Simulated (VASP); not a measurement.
# Band edges against the vacuum: H-terminated Si(111), part 3 of 3

Aim: ionisation energy and electron affinity of H-terminated Si(111), from a slab and a bulk run lined up through core potentials.

VASP 6.6.1, plane waves and PAW; the level of theory is named at each step.

So far, gap on the k-mesh (eV): step 3 (band edges of the bulk) 0.614.

## 5. Potential and states of the slab

Level of this step: PBE; plane waves and PAW (Si, H) (VASP).

A static run writes the electrostatic potential without exchange and correlation (LVHAR), which is flat in the vacuum and gives the level to count from. The dipole correction cancels the field that unlike faces would set up across the vacuum.

INCAR

```
SYSTEM = Si6H
PREC = Normal
ENCUT = 320
EDIFF = 1E-06
NELM = 120
ISMEAR = 0
SIGMA = 0.03
LREAL = Auto
ALGO = Fast
GGA = PE
NBANDS = 39
LORBIT = 11
LWAVE = .FALSE.
LCHARG = .TRUE.
KPAR = 4
IDIPOL = 3
LDIPOL = .TRUE.
DIPOL = 0.5 0.5 0.5
LVHAR = .TRUE.
LVACPOTAV = .TRUE.
NEDOS = 1500
```

POSCAR

```
Si6H
1.0
    3.8669468306      0.0000000000      0.0000000000
    1.9334734153      3.3488741904      0.0000000000
    0.0000000000      0.0000000000     35.5160815455
Si H
12 2
Direct
    0.0000000000      0.0000000000      0.2672580822
    0.3333333300      0.3333333300      0.2887529934
    0.3333333300      0.3333333300      0.3554642025
    0.6666666700      0.6666666700      0.3777416293
    0.6666666700      0.6666666700      0.4444287051
    0.0000000000      0.0000000000      0.4666844773
    0.0000000000      0.0000000000      0.5333155227
    0.3333333300      0.3333333300      0.5555712949
    0.3333333300      0.3333333300      0.6222583707
    0.6666666700      0.6666666700      0.6445357975
    0.6666666700      0.6666666700      0.7112470066
    0.0000000000      0.0000000000      0.7327419178
    0.0000000000      0.0000000000      0.2248404147
    0.0000000000      0.0000000000      0.7751595853
```

KPOINTS

```
Automatic mesh
0
Gamma
9 9 1
0 0 0
```

KPOINTS_OPT

```
Line mode
14
Line-mode
Reciprocal
  0.00000000   0.00000000   0.00000000 GAMMA
  0.00000000  -0.50000000   0.00000000 M

  0.00000000  -0.50000000   0.00000000 M
  0.33333333  -0.33333333   0.00000000 K

  0.33333333  -0.33333333   0.00000000 K
  0.00000000   0.00000000   0.00000000 GAMMA
```

PAW data sets: Si and H (PBE family, release 64).

The run is started by

```sh
$ mpirun -np 4 vasp_std
```

What it wrote:

```text
[... set-up lines as in an earlier step ...]
 entering main loop
       N       E                     dE             d eps       ncg     rms          rms(c)
DAV:   1     0.141558784208E+03    0.14156E+03   -0.13270E+04   936   0.669E+02
DAV:   2    -0.595929221832E+02   -0.20115E+03   -0.19253E+03  1300   0.149E+02
DAV:   3    -0.727983117732E+02   -0.13205E+02   -0.13020E+02  1099   0.372E+01
DAV:   4    -0.732617127348E+02   -0.46340E+00   -0.46202E+00  1386   0.831E+00
DAV:   5    -0.732755633358E+02   -0.13851E-01   -0.13843E-01  1288   0.138E+00    0.128E+01
RMM:   6    -0.721861350714E+02    0.10894E+01   -0.51967E-01   965   0.220E+00    0.767E+00
RMM:   7    -0.716675297372E+02    0.51861E+00   -0.14221E+00  1083   0.377E+00    0.658E-01
RMM:   8    -0.716641708750E+02    0.33589E-02   -0.11826E-01  1123   0.126E+00    0.253E-01
RMM:   9    -0.716650509075E+02   -0.88003E-03   -0.27889E-02  1266   0.596E-01    0.241E-01
RMM:  10    -0.716653521788E+02   -0.30127E-03   -0.65993E-03  1367   0.284E-01    0.240E-01
RMM:  11    -0.716652499336E+02    0.10225E-03   -0.76949E-04  1392   0.101E-01    0.330E-01
RMM:  12    -0.716646410805E+02    0.60885E-03   -0.31814E-03  1276   0.166E-01    0.845E-02
RMM:  13    -0.716647325653E+02   -0.91485E-04   -0.18188E-04  1212   0.494E-02    0.576E-02
RMM:  14    -0.716650034737E+02   -0.27091E-03   -0.16360E-04  1193   0.347E-02    0.348E-02
RMM:  15    -0.716654961174E+02   -0.49264E-03   -0.27732E-04  1253   0.399E-02    0.356E-02
RMM:  16    -0.716658465968E+02   -0.35048E-03   -0.93640E-05  1190   0.266E-02    0.280E-02
RMM:  17    -0.716659067900E+02   -0.60193E-04   -0.22955E-05  1088   0.144E-02    0.123E-02
RMM:  18    -0.716659758981E+02   -0.69108E-04   -0.16724E-05  1151   0.110E-02    0.956E-03
RMM:  19    -0.716660015002E+02   -0.25602E-04   -0.25035E-06   910   0.577E-03    0.404E-03
RMM:  20    -0.716660142920E+02   -0.12792E-04   -0.16127E-06   908   0.375E-03    0.197E-03
RMM:  21    -0.716660237527E+02   -0.94606E-05   -0.47010E-07   772   0.221E-03    0.812E-04
RMM:  22    -0.716660272364E+02   -0.34837E-05   -0.22206E-07   674   0.153E-03    0.740E-04
RMM:  23    -0.716660338530E+02   -0.66166E-05   -0.26948E-07   650   0.141E-03    0.908E-04
RMM:  24    -0.716660360168E+02   -0.21638E-05   -0.13224E-07   570   0.113E-03    0.650E-04
RMM:  25    -0.716660368131E+02   -0.79634E-06   -0.36047E-08   411   0.933E-04
 -----------------------------------------------------------------------------
|                                                                             |
|           W    W    AA    RRRRR   N    N  II  N    N   GGGG   !!!           |
|           W    W   A  A   R    R  NN   N  II  NN   N  G    G  !!!           |
|           W    W  A    A  R    R  N N  N  II  N N  N  G       !!!           |
|           W WW W  AAAAAA  RRRRR   N  N N  II  N  N N  G  GGG   !            |
|           WW  WW  A    A  R   R   N   NN  II  N   NN  G    G                |
|           W    W  A    A  R    R  N    N  II  N    N   GGGG   !!!           |
|                                                                             |
|     Did not find any points to average over, which means that no vacuum     |
|     field-free region was found. Please increase the size of  your cell     |
|     in the dimension of the dipole correction to obtain accurate            |
|     workfunction values.                                                    |
|                                                                             |
 -----------------------------------------------------------------------------

   1 F= -.71666037E+02 E0= -.71666037E+02  d E =-.128002E-11
 Start KPOINTS_OPT (optional k-point list driver)
k-point batch [1-12\42]
       N       E                     dE             ncg
DAV:   1     0.319982444275E+03   -0.46375E+04      944
DAV:   2    -0.201873672377E+04   -0.23387E+04     1223
DAV:   3    -0.221287840942E+04   -0.19414E+03     1168
DAV:   4    -0.222094342628E+04   -0.80650E+01     1425
DAV:   5    -0.222111355283E+04   -0.17013E+00     1301
DAV:   6    -0.222112207052E+04   -0.85177E-02     1449
DAV:   7    -0.222112239026E+04   -0.31974E-03     1300
DAV:   8    -0.222112241156E+04   -0.21303E-04     1321
DAV:   9    -0.222112241283E+04   -0.12688E-05      963
DAV:  10    -0.222112241297E+04   -0.13823E-06      833
[...]
k-point batch [37-42\42]
       N       E                     dE             ncg
DAV:   1     0.592461769685E+04   -0.45002E+03      468
DAV:   2     0.471692262707E+04   -0.12077E+04      636
DAV:   3     0.461081512727E+04   -0.10611E+03      616
DAV:   4     0.460685712254E+04   -0.39580E+01      728
DAV:   5     0.460674523217E+04   -0.11189E+00      674
DAV:   6     0.460674055253E+04   -0.46796E-02      760
DAV:   7     0.460674039451E+04   -0.15802E-03      674
DAV:   8     0.460674038555E+04   -0.89603E-05      672
DAV:   9     0.460674038498E+04   -0.57068E-06      498
```

Elapsed: 34 s, on 4 MPI ranks of Intel Xeon 6975P-C (Granite Rapids), shared host; peak memory 1.2 GiB.

From OUTCAR (step 5):

```text
   NELECT =      50.0000    total number of electrons

 E-fermi :   0.9577

 k-point     1 :       0.0000    0.0000    0.0000
  band No.  band energies     occupation
    ...
     21       0.3471      2.00000
     22       0.6172      2.00000
     23       0.6172      2.00000
     24       0.8248      2.00000
     25       0.8248      2.00000
     26       2.4098      0.00000
     27       2.5294      0.00000
     28       2.7252      0.00000
     29       2.9824      0.00000
     30       3.2639      0.00000
    ...

  Total       -0.3806603     -0.3806603     -0.8052257      0.0000000      0.0000000      0.0000000
  in kB       -1.3260384     -1.3260384     -2.8050212      0.0000000      0.0000000      0.0000000
  external PRESSURE =      -1.8190327 kB  Pullay stress =       0.0000000 kB

 POSITION                                       TOTAL-FORCE (eV/Angst)
 -----------------------------------------------------------------------------------
      0.00000      0.00000      9.49196        -0.000000     -0.000000      0.029061
      1.93347      1.11629     10.25537        -0.000000      0.000000     -0.002994
      1.93347      1.11629     12.62470        -0.000000     -0.000000     -0.017859
      3.86695      2.23258     13.41590        -0.000000      0.000000     -0.014607
      3.86695      2.23258     15.78437         0.000000      0.000000     -0.004466
      0.00000      0.00000     16.57480        -0.000000      0.000000     -0.000024
      0.00000      0.00000     18.94128        -0.000000      0.000000      0.000024
      1.93347      1.11629     19.73172         0.000000     -0.000000      0.004466
      1.93347      1.11629     22.10018         0.000000     -0.000000      0.014607
      3.86695      2.23258     22.89139         0.000000      0.000000      0.017859
      3.86695      2.23258     25.26071        -0.000000     -0.000000      0.002994
      0.00000      0.00000     26.02412         0.000000      0.000000     -0.029061
      0.00000      0.00000      7.98545         0.000000      0.000000      0.014237
      0.00000      0.00000     27.53063        -0.000000     -0.000000     -0.014237
 -----------------------------------------------------------------------------------
    total drift:                                0.000000     -0.000000      0.000000

  FREE ENERGIE OF THE ION-ELECTRON SYSTEM (eV)
  ---------------------------------------------------
  free  energy   TOTEN  =       -71.6660368131 eV

  energy  without entropy=      -71.6660368131  energy(sigma->0) =      -71.66603681

 vacuum level on the upper side and lower side of the slab         5.548         5.548

[... 9 parts as in an earlier step ...]

[... 9 further parts left out ...]
```

Numbers from this step:

```yaml
electronic_cycles: 25
fermi_energy: 0.9577 eV
least_gap_on_mesh_and_path: 0.8604 eV
least_direct_gap_on_mesh_and_path: 1.585 eV
vacuum_levels: 5.548, 5.548 eV
ionisation_potentials_of_the_upper_and_lower_face: 4.723, 4.723 eV
electron_affinities_of_the_upper_and_lower_face: 3.863, 3.863 eV
```

The electronic bands at the labelled points (eV, zero at the valence-band top; v1 is the highest filled band, c1 the lowest empty one):

| point | v4 | v3 | v2 | v1 | c1 | c2 | c3 | c4 |
| --- | --- | --- | --- | --- | --- | --- | --- | --- |
| Γ | -0.21 | -0.21 | 0.00 | 0.00 | 1.58 | 1.70 | 1.90 | 2.16 |
| M | -1.85 | -1.48 | -1.44 | -1.21 | 0.89 | 1.07 | 1.20 | 1.45 |
| K | -2.46 | -2.24 | -2.14 | -2.14 | 1.97 | 2.01 | 2.01 | 2.80 |
| Γ | -0.21 | -0.21 | 0.00 | 0.00 | 1.58 | 1.70 | 1.90 | 2.16 |

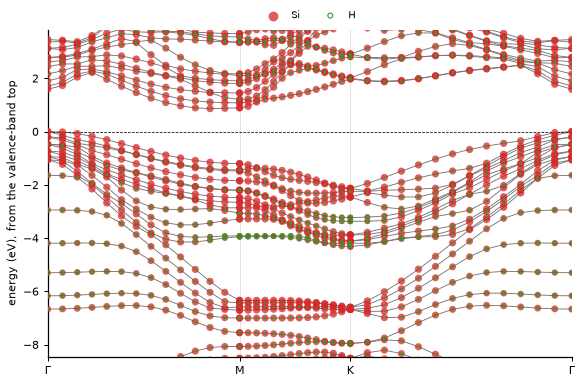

Electronic bands along the path; dots are coloured as in the legend, and their area grows with the weight.

The planar average of the electrostatic potential oscillates, so the rows of the table below give means over windows of 3.16 Å about each position, cut where the curve ends. Its maxima inside the range that stand out by 2 % of the span (Å: eV): 11.4: 2.01, 14.7: 2.00, 17.8: 2.03, 20.9: 2.00, 24.1: 2.01. Its minima: 9.9: -13.5, 13.0: -13.1, 16.2: -13.2, 19.3: -13.2, 22.5: -13.1, 25.6: -13.5.

Zero at the Fermi level. Planar average of the electrostatic potential against height; means over each step:

```csv
height (Å),planar average of the electrostatic potential (eV)
1.58,4.59
4.74,4.59
7.90,1.22
11.06,-5.76
14.22,-5.67
17.38,-5.68
20.54,-5.67
23.70,-5.70
26.86,-2.94
30.02,4.57
33.18,4.59
```

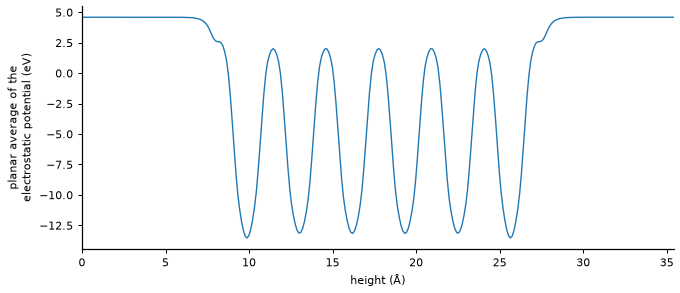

Planar average of the electrostatic potential against height.

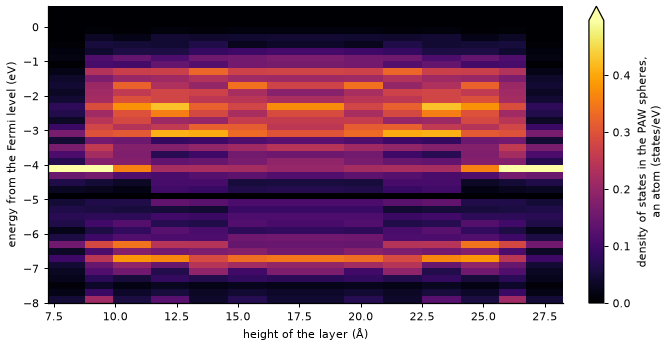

Density of states in the PAW spheres, an atom over height of the layer and energy from the Fermi level.

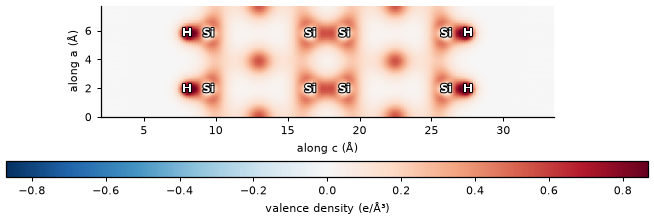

Valence density in the ca plane at fractional y = 0.000, with atoms of Si and H within 0.2 Å of it. It is the smooth field of the valence electrons, not physical close to the nuclei. The map starts off the cell's origin, so that atoms lie inside it. The far vacuum is left out of the map.

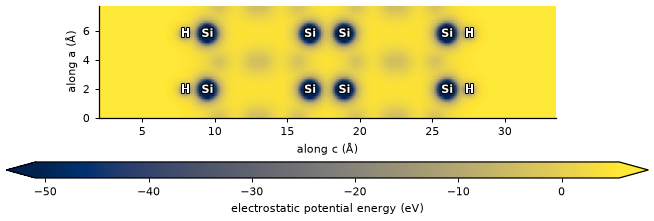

Electrostatic potential energy in the ca plane at fractional y = 0.000, with atoms of Si and H within 0.2 Å of it. With pseudopotentials it is smooth inside the atoms' cores, unlike the true potential. The map starts off the cell's origin, so that atoms lie inside it. The far vacuum is left out of the map.

The map of layer states is cut here 0.5 eV above the Fermi level, so it leaves out the states above that.

The vacuum level lies 4.72 eV above the highest filled level at the upper face; both faces agree, as the slab has next to no dipole.

The program found no field-free point at its default tolerance, but its printed level agrees with the flat part of the planar average.

## 6. Lining up bulk and slab

This step: band edges against the vacuum, PBE; plane waves and PAW (VASP 6.6.1).

This step runs nothing: it gathers the runs above.

This step gave:

- ionisation energy: 4.649 eV
- offset spread: 1.00e-3 eV
- bulk gap: 0.6138 eV
- slab gap: 0.8604 eV
- electron affinity: 4.036 eV

The averaged core potentials of the four middle atoms lie -4.718 eV from those of the bulk run. The bulk valence top (5.617 eV), moved by that offset, is taken from the upper vacuum level (5.548 eV).

## 7. Summary of results

```json
{"ionisation energy": "4.65 eV", "electron affinity": "4.04 eV"}
```

The bulk valence-band top lies 4.65 eV below the vacuum of H-terminated Si(111), and the conduction-band bottom 4.04 eV. The slab's least gap is 0.86 eV, against 0.61 eV in the bulk. Confinement widens it, surface states can narrow it, and the two gaps need not lie at the same wave vector; the faces' own affinities count to the slab's lowest empty state. The offsets of the four middle atoms spread by 0.00 eV; a shift common to all four would not show in it. The bulk edges are read on a mesh, so a band minimum between its points makes the gap too large and the affinity too small. One thickness was run. Semilocal band edges put the valence top too high and the gap too small.

Computed beside measured:

| quantity | measured | PBE |
| --- | --- | --- |
| band gap (gap on the k-mesh) (eV) | 1.12 | 0.61 (-0.51 eV) |

Measured values from pmc:6179974 (2018).

**Verdict.** The band gap is off by -0.51 eV. Local and semilocal functionals usually give gaps below the measured ones. The computed gap is read on a k-mesh, which can miss the band edges. An optical gap can lie under the band gap by the exciton's binding. Zero-point and thermal motion shift the measured gap.

[Lines on the potential files, build, host, timing and source positions are cut from VASP's logs without a mark.]

[Logs are printed without paths, hosts, clocks, repeated set-up lines and the standing remarks that a program may print on its own settings, such as how far it seeks lower states.]

[Hosts, paths, dates, database ids (printed as entryN), source tags and the programs' standing remarks are cut or masked in the printed files.]

[Runs that stopped without an error message from VASP are left out.]

[In band tables of VASP the shares of atoms and orbitals are scaled to a sum of 1 inside the atoms' spheres.]
